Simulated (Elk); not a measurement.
# Collinear magnetic orders of FeAs (Westerveldite) with Elk

Wanted: the moments of FeAs (Westerveldite) and the energy of each order that was tried.

Method: PBE; all-electron APW+lo, Dirac cores, scalar-relativistic bands, in Elk 11.2.3 (patched build).

Experimental background.

For FeAs, orthorhombic MnP-type (high-quality samples, literature value), “The interplay between magnetism, structure, and strong electron-phonon coupling in binary FeAs under pressure” (2010, arxiv:1012.1391) quotes earlier work: moment (Fe moment in the incommensurate spin-density-wave state) 0.5 μB [Literature value for a non-collinear incommensurate spin-density wave; moment is …].

The database entry behind the starting cell differs from later determinations by our own check (old inner coordinates), so it need not match the best structure at ambient conditions.

## Step 1: The structure

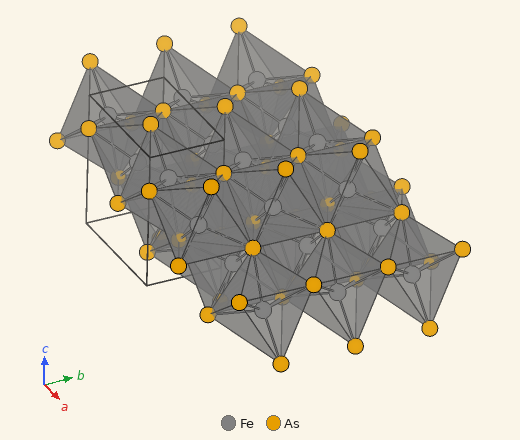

Start, viewed slightly off an axis; iron grey, arsenic orange. 2×3×1 cells are drawn. Some periodic images of atoms are drawn too.

Coordinates:

```cif
data_structure
_symmetry_space_group_name_H-M 'P 1'
_symmetry_Int_Tables_number 1
_cell_length_a 5.4390
_cell_length_b 3.3730
_cell_length_c 6.0280
_cell_angle_alpha 90.000
_cell_angle_beta 90.000
_cell_angle_gamma 90.000
_cell_volume 110.59
loop_
_atom_site_label
_atom_site_type_symbol
_atom_site_fract_x
_atom_site_fract_y
_atom_site_fract_z
_atom_site_occupancy
Fe1 Fe 0.99000 0.75000 0.19000 1
Fe2 Fe 0.01000 0.25000 0.81000 1
Fe3 Fe 0.51000 0.25000 0.69000 1
Fe4 Fe 0.49000 0.75000 0.31000 1
As5 As 0.80000 0.75000 0.58000 1
As6 As 0.20000 0.25000 0.42000 1
As7 As 0.70000 0.25000 0.08000 1
As8 As 0.30000 0.75000 0.92000 1
```

## Step 2: Order 1, typed as ferro ++++

Parallel moments need no larger cell; this start tests for a ferromagnetic state only.

Moments are seeded by fields in the spheres (the last three columns under atoms), set against the wanted direction and reduced each loop.

The input, elk.in:

```
tasks
  0

xctype
  20

rgkmax
  7.0

nempty
  8

swidth
  0.001837

reducebf
  0.5

epsengy
  1e-05

maxscl
  100

lmaxi
  3

spinpol
  .true.

sppath
  './'

avec
  10.27822039184 0.00000000000 0.00000000000
  0.00000000000 6.37404621836 0.00000000000
  0.00000000000 0.00000000000 11.39126907924

atoms
  2
  'Fe.in'
  4
  0.9900000000 0.7500000000 0.1900000000   0.000000 0.000000 -0.140000
  0.0100000000 0.2500000000 0.8100000000   0.000000 0.000000 -0.140000
  0.5100000000 0.2500000000 0.6900000000   0.000000 0.000000 -0.140000
  0.4900000000 0.7500000000 0.3100000000   0.000000 0.000000 -0.140000
  'As.in'
  4
  0.8000000000 0.7500000000 0.5800000000   0.000000 0.000000 0.000000
  0.2000000000 0.2500000000 0.4200000000   0.000000 0.000000 0.000000
  0.7000000000 0.2500000000 0.0800000000   0.000000 0.000000 0.000000
  0.3000000000 0.7500000000 0.9200000000   0.000000 0.000000 0.000000

ngridk
  6 10 6
```

Launch:

```
$ OMP_NUM_THREADS=16 elk
```

Numbers of over 12 decimals in the logs are rounded to 6 here.

What it wrote:

```text
Warning(init1): few empty states an atom for a second variation :    8.000000000
 they are its basis, with spin, DFT+U, afieldc (12 by default), in Hartree-Fock and RDMFT; 30 and more for pressures
Warning(gndstate): core states of species 2 leak from the muffin-tin :   0.5146475892E-03

--- INFO.OUT ---
┌─────────────────────────┐
│ Elk code version 11.2.3 │
└─────────────────────────┘

All units are atomic (Hartree, Bohr, etc.)

┌─────────────────────────────────────────────────┐
│ Ground-state run starting from atomic densities │
└─────────────────────────────────────────────────┘

Lattice vectors :
   10.27822039       0.000000000       0.000000000
   0.000000000       6.374046218       0.000000000
   0.000000000       0.000000000       11.39126908

Reciprocal lattice vectors :
  0.6113106226       0.000000000       0.000000000
   0.000000000      0.9857451753       0.000000000
   0.000000000       0.000000000      0.5515790439

Unit cell volume      :    746.2859145
Brillouin zone volume :   0.3323795996

Muffin-tin inner radius fraction :   0.1000000000E-01

Nuclei treated as point charges

Species : 1 (Fe)
 parameters loaded from : Fe.in
 name : iron
 nuclear charge    :   -26.00000000
 electronic charge :    26.00000000
 atomic mass :    101799.2075
 muffin-tin radius :    2.189258120
 number of radial points in muffin-tin :    993
 inner part over the whole radius :   0.9855004807E-02
 number on inner part of muffin-tin    :    698
 approximate nuclear radius :   0.7160107270E-04
 number of mesh points to nuclear radius :    333
 atomic positions (lattice), magnetic fields (Cartesian) :
  1 :   0.49000000  0.25000000  0.19000000    0.00000000  0.00000000 -0.14000000
  2 :  -0.49000000 -0.25000000 -0.19000000    0.00000000  0.00000000 -0.14000000
  3 :   0.01000000 -0.25000000 -0.31000000    0.00000000  0.00000000 -0.14000000
  4 :  -0.01000000  0.25000000  0.31000000    0.00000000  0.00000000 -0.14000000

Species : 2 (As)
 parameters loaded from : As.in
 name : arsenic
 nuclear charge    :   -33.00000000
 electronic charge :    33.00000000
 atomic mass :    136573.7220
 muffin-tin radius :    2.189258120
 number of radial points in muffin-tin :    993
 inner part over the whole radius :   0.9972900053E-02
 number on inner part of muffin-tin    :    701
 approximate nuclear radius :   0.7712558785E-04
 number of mesh points to nuclear radius :    343
 atomic positions (lattice), magnetic fields (Cartesian) :
  1 :   0.30000000  0.25000000 -0.42000000    0.00000000  0.00000000  0.00000000
  2 :  -0.30000000 -0.25000000  0.42000000    0.00000000  0.00000000  0.00000000
  3 :   0.20000000 -0.25000000  0.08000000    0.00000000  0.00000000  0.00000000
  4 :  -0.20000000  0.25000000 -0.08000000    0.00000000  0.00000000  0.00000000

Total number of atoms per unit cell :    8
Total muffin-tin volume :    351.6167082
 ratio of muffin-tin to unit cell volume :   0.4711554933

Spin treatment :
 spin-polarised
 global magnetic field (Cartesian) :    0.000000000       0.000000000       0.000000000
 collinear magnetisation in z-direction

Number of Bravais lattice symmetries :    8
Number of crystal symmetries         :    8
Crystal has inversion symmetry
Real symmetric eigensolver will be used

k-point grid :      6    10     6
k-point offset :    0.000000000       0.000000000       0.000000000
k-point set is reduced with full crystal symmetry group
Total number of k-points :       96

Muffin-tin radius times maximum |G+k| :    7.000000000
 using average radius
Maximum |G+k| for APW functions       :    3.197430187
Maximum (1/2)|G+k|²                   :    5.111779901
Maximum |G| for potential and density :    12.00000000
Constant for pseudocharge density :    7
 order of it for each species :   14  14
 order of it for pair densities of each species (exact exchange by exxq0 0: 14) :   10  10
Radial integration step length :    1

G-vector grid sizes :     40    25    45
Number of G-vectors :    21781

Maximum angular momentum used for
 APW functions            :    8
 outer part of muffin-tin :    6
 inner part of muffin-tin :    3

Total nuclear charge    :   -236.0000000
Total core charge       :    112.0000000
Total valence charge    :    124.0000000
Total excess charge     :    0.000000000
Total electronic charge :    236.0000000

Effective Wigner radius, rₛ :   0.9105452731

Number of empty states         :     64
Total number of valence states :    254
Total number of core states    :    112

Third-order local-orbitals added for an l without core states : T
Total number of local-orbitals :    172

Exchange-correlation functional :     20     0     0
 Perdew-Burke-Ernzerhof, Phys. Rev. Lett. 77, 3865 (1996)
 gradient requirement :    1
 generalised gradient approximation (GGA)

Smearing type :    3
 Fermi-Dirac
Smearing width :   0.1837000000E-02
Effective electronic temperature (K) :    580.0787206

Mixing type :    3
 Broyden mixing, J. Phys. A: Math. Gen. 17, L317 (1984)

Kohn-Sham potential initialised from atomic data

┌──────────────────────────────┐
│ Self-consistent loop started │
└──────────────────────────────┘

┌─────────────────┐
│ Loop number : 1 │
└─────────────────┘

Energies :
 Fermi                       :     0.229965
 sum of occupied eigenvalues :     -8169.3750815577
 electron kinetic            :      14411.330956902
 core electron kinetic       :      13119.954091397
 Coulomb                     :     -27988.286828959
 Coulomb potential           :     -21819.796404416
 nuclear-nuclear             :     -2196.3946409960
 electron-nuclear            :     -29827.525481717
 Hartree                     :      4035.6332937543
 Madelung                    :     -17078.388626751
 xc potential                :     -760.52649395338
 xc effective B-field        :    -0.274174
 external B-field            :      0.000000
 exchange                    :     -548.85872240786
 correlation                 :     -11.426944228880
 electron entropic           :    -0.26968069334353E-02
 total energy                :     -14137.244235501
 (external B-field energy excluded from total)

Density of states at Fermi energy :    243.5636532
 (states/Hartree/unit cell)

Estimated indirect band gap :   0.1450152218E-03
 from k-point 89 to k-point 74
Estimated direct band gap   :   0.8351751820E-03
 at k-point 94

Charges :
 core                        :    112.0000000
 valence                     :    124.0000000
 interstitial                :    13.04192919
 muffin-tins (core leakage)
  species : 1 (Fe)
   atom 1                    :    25.01055667     ( -0.2205333889E-06)
   atom 2                    :    25.01055667     ( -0.2205333889E-06)
[...]
correlation                 :     -11.426488091230
 electron entropic           :    -0.26641150707480E-02
 total energy                :     -14134.134994590
 (external B-field energy excluded from total)

Density of states at Fermi energy :    240.0039661
 (states/Hartree/unit cell)

Estimated indirect band gap :   0.2372046961E-03
 from k-point 94 to k-point 89
Estimated direct band gap   :   0.5209193441E-03
 at k-point 94

Charges :
 core                        :    112.0000000
 valence                     :    124.0000000
 interstitial                :    13.07819215
 muffin-tins (core leakage)
  species : 1 (Fe)
   atom 1                    :    24.98903009     ( -0.2205337353E-06)
   atom 2                    :    24.98903009     ( -0.2205337353E-06)
   atom 3                    :    24.98903009     ( -0.2205337353E-06)
   atom 4                    :    24.98903009     ( -0.2205337353E-06)
  species : 2 (As)
   atom 1                    :    30.74142187     (  0.5348024963E-03)
   atom 2                    :    30.74142187     (  0.5348024963E-03)
   atom 3                    :    30.74142187     (  0.5348024963E-03)
   atom 4                    :    30.74142187     (  0.5348024963E-03)
 total in muffin-tins        :    222.9218079
 total calculated charge     :    235.9976841
 total charge                :    236.0000000
 error                       :   0.2315863021E-02

Moments :
 interstitial                :  -0.3139747846
 muffin-tins
  species : 1 (Fe)
   atom 1                    :    1.835157384
   atom 2                    :    1.835157384
   atom 3                    :    1.835157384
   atom 4                    :    1.835157384
  species : 2 (As)
   atom 1                    :  -0.9291741977E-01
   atom 2                    :  -0.9291741977E-01
   atom 3                    :  -0.9291741977E-01
   atom 4                    :  -0.9291741977E-01
 total in muffin-tins        :    6.968959856
 total moment                :    6.654985072

RMS change in Kohn-Sham potential (target) :    4.807047723     (  0.1000000000E-05)
Absolute change in total energy (target)   :    3.109240911     (  0.1000000000E-04)

[... loops 3 to 21 left out ...]

┌──────────────────┐
│ Loop number : 22 │
└──────────────────┘

Energies :
 Fermi                       :     0.358969
 sum of occupied eigenvalues :     -8143.8988658448
 electron kinetic            :      14407.772953093
 core electron kinetic       :      13119.581274562
 Coulomb                     :     -27983.914500217
 Coulomb potential           :     -21824.392746578
 nuclear-nuclear             :     -2196.3946409960
 electron-nuclear            :     -29813.785062818
 Hartree                     :      4026.2652035973
 Madelung                    :     -17071.718126928
 xc potential                :     -727.21746448442
 xc effective B-field        :    -0.61610699516356E-01
 external B-field            :      0.000000
 exchange                    :     -548.04016031636
 correlation                 :     -11.430830639089
 electron entropic           :    -0.22947083910753E-02
 total energy                :     -14135.614832787
 (external B-field energy excluded from total)

Density of states at Fermi energy :    205.5900418
 (states/Hartree/unit cell)

Estimated indirect band gap :   0.1142389530E-03
 from k-point 56 to k-point 61
Estimated direct band gap   :   0.9781176707E-03
 at k-point 54

Charges :
 core                        :    112.0000000
 valence                     :    124.0000000
 interstitial                :    13.38115697
 muffin-tins (core leakage)
  species : 1 (Fe)
   atom 1                    :    24.69013366     ( -0.2205337033E-06)
   atom 2                    :    24.69013366     ( -0.2205337033E-06)
   atom 3                    :    24.69013366     ( -0.2205337033E-06)
   atom 4                    :    24.69013366     ( -0.2205337033E-06)
  species : 2 (As)
   atom 1                    :    30.96457709     (  0.5146476387E-03)
   atom 2                    :    30.96457709     (  0.5146476387E-03)
   atom 3                    :    30.96457709     (  0.5146476387E-03)
   atom 4                    :    30.96457709     (  0.5146476387E-03)
 total in muffin-tins        :    222.6188430
 total calculated charge     :    235.9977278
 total charge                :    236.0000000
 error                       :   0.2272205930E-02

Moments :
 interstitial                :  -0.6422755451E-01
 muffin-tins
  species : 1 (Fe)
   atom 1                    :   0.7545863491
   atom 2                    :   0.7545863491
   atom 3                    :   0.7545863491
   atom 4                    :   0.7545863491
  species : 2 (As)
   atom 1                    :  -0.4129770069E-01
   atom 2                    :  -0.4129770069E-01
   atom 3                    :  -0.4129770069E-01
   atom 4                    :  -0.4129770069E-01
 total in muffin-tins        :    2.853154594
 total moment                :    2.788927039

RMS change in Kohn-Sham potential (target) :   0.2183684493E-06 (  0.1000000000E-05)
Absolute change in total energy (target)   :   0.3869567081E-05 (  0.1000000000E-04)

Convergence targets achieved

┌──────────────────┐
│ Loop number : 23 │
└──────────────────┘

Energies :
 Fermi                       :     0.358969
 sum of occupied eigenvalues :     -8143.8988816492
 electron kinetic            :      14407.772918040
 core electron kinetic       :      13119.581261838
 Coulomb                     :     -27983.914482054
 Coulomb potential           :     -21824.392749542
 nuclear-nuclear             :     -2196.3946409960
 electron-nuclear            :     -29813.785024785
 Hartree                     :      4026.2651837266
 Madelung                    :     -17071.718107283
 xc potential                :     -727.21744488935
 xc effective B-field        :    -0.61605372319807E-01
 external B-field            :      0.000000
 exchange                    :     -548.04015646057
 correlation                 :     -11.430830904372
 electron entropic           :    -0.22946892699246E-02
 total energy                :     -14135.614846069
 (external B-field energy excluded from total)

Density of states at Fermi energy :    205.5890325
 (states/Hartree/unit cell)

Estimated indirect band gap :   0.1143883044E-03
 from k-point 56 to k-point 61
Estimated direct band gap   :   0.9800086017E-03
 at k-point 54

Charges :
 core                        :    112.0000000
 valence                     :    124.0000000
 interstitial                :    13.38115736
 muffin-tins (core leakage)
  species : 1 (Fe)
   atom 1                    :    24.69013392     ( -0.2205337228E-06)
   atom 2                    :    24.69013392     ( -0.2205337228E-06)
   atom 3                    :    24.69013392     ( -0.2205337228E-06)
   atom 4                    :    24.69013392     ( -0.2205337228E-06)
  species : 2 (As)
   atom 1                    :    30.96457674     (  0.5146475892E-03)
   atom 2                    :    30.96457674     (  0.5146475892E-03)
   atom 3                    :    30.96457674     (  0.5146475892E-03)
   atom 4                    :    30.96457674     (  0.5146475892E-03)
 total in muffin-tins        :    222.6188426
 total calculated charge     :    235.9977278
 total charge                :    236.0000000
 error                       :   0.2272208058E-02

Moments :
 interstitial                :  -0.6421344580E-01
 muffin-tins
  species : 1 (Fe)
   atom 1                    :   0.7545425461
   atom 2                    :   0.7545425461
   atom 3                    :   0.7545425461
   atom 4                    :   0.7545425461
  species : 2 (As)
   atom 1                    :  -0.4129222489E-01
   atom 2                    :  -0.4129222489E-01
   atom 3                    :  -0.4129222489E-01
   atom 4                    :  -0.4129222489E-01
 total in muffin-tins        :    2.853001285
 total moment                :    2.788787839

┌──────────────────────────────┐
│ Self-consistent loop stopped │
└──────────────────────────────┘

Warning : core states of species 2 leak from the muffin-tin :   0.5146475892E-03

Wrote STATE.OUT
```

Elapsed: 10 min, on 16 threads of Arm Neoverse V2, shared host; peak memory 2.5 GiB.

Spin moment in the muffin-tin sphere by atom:

```tsv
atom	spin moment in the muffin-tin sphere (μB)
Fe1	0.755
Fe2	0.755
Fe3	0.755
Fe4	0.755
As5	-0.041
As6	-0.041
As7	-0.041
As8	-0.041
```

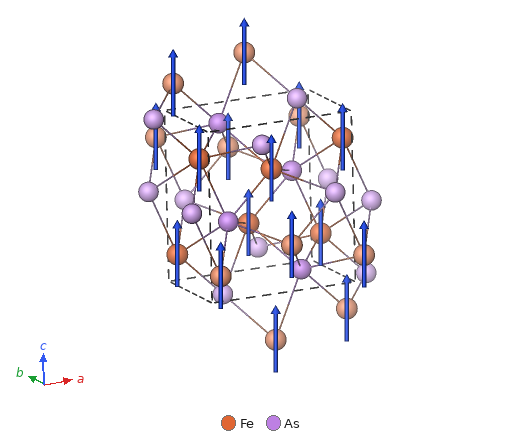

Spin moment in the muffin-tin sphere as arrows, the longest 0.755 μB. Up and down stand for the sign. Arrows give size and sign along the axis of quantisation, drawn up and down the page. Some periodic images of atoms are drawn too.

Numbers from this step:

| Quantity | Value |
| --- | --- |
| density of states at the Fermi level | 7.555 states/eV/cell |
| moment between the spheres | -0.06421 μB |
| magnetization | 2.789 μB |
| final state | ferromagnetic |

After 23 cycles the largest moment stands at 0.755 μB.

(Continued in part 2 of 2.)

[Logs and program files are shortened in this print: banners, set-up blocks, solver, clock and traceback lines can be left out without a mark of their own.]

[Logs are printed without paths, hosts, clocks, repeated set-up lines and the standing remarks that a program may print on its own settings, such as how far it seeks lower states.]

[Hosts, paths, dates, database ids (printed as entryN), source tags and the programs' standing remarks are cut or masked in the printed files.]

[Where a cell is said to come from a database of computed structures, the database is the Materials Project.]
